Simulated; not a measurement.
# Refractive index and extinction of KTaO₃

KTaO₃ (space group Pm3̄m, No. 221); a = 3.988 Å. The response was computed with r²SCAN, for independent particles, on a mesh of 8 × 8 × 8 k-points with the bands interpolated in between, with Gaussian lines of 0.17 eV full width. The curves follow from the dielectric function.

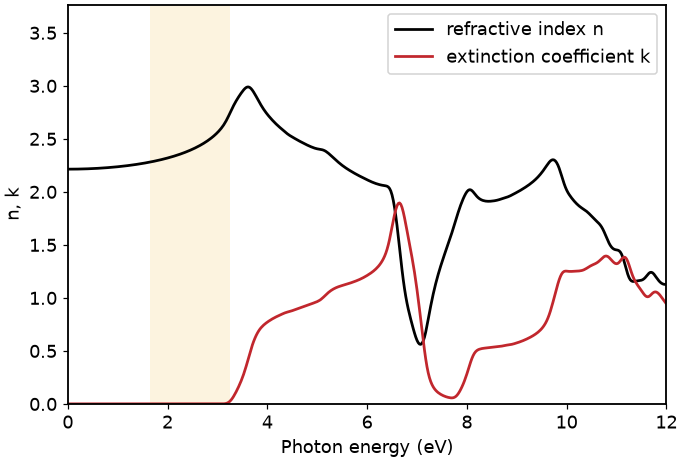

Far below the gap n is 2.21, and at 2 eV it has grown to 2.32. The smallest vertical gap is 3.27 eV. n is largest at 3.6 eV, with 2.99. k, which sets how fast the wave dies away, is largest at 6.7 eV (1.90). Visible light is shaded.

The attraction between electron and hole is left out; it would move strength to lower energies. Local fields are left out too. The smallest gap of all, 2.63 eV, is indirect; the weak absorption that sets in there needs phonons and is missing here. r²SCAN as a rule gives too small gaps, so direct absorption probably starts at a higher energy in the real crystal. Spin–orbit coupling, sizeable for Ta, isn't included.

Cost of the run (SCF, optical response and bands, r2SCAN, KTaO3, 5 atoms, k-mesh 6×6×6, cutoff 500 eV, dense mesh 8×8×8): 8.1 s of wall time on 4 threads of AMD EPYC 9R45 (Zen 5), shared host.
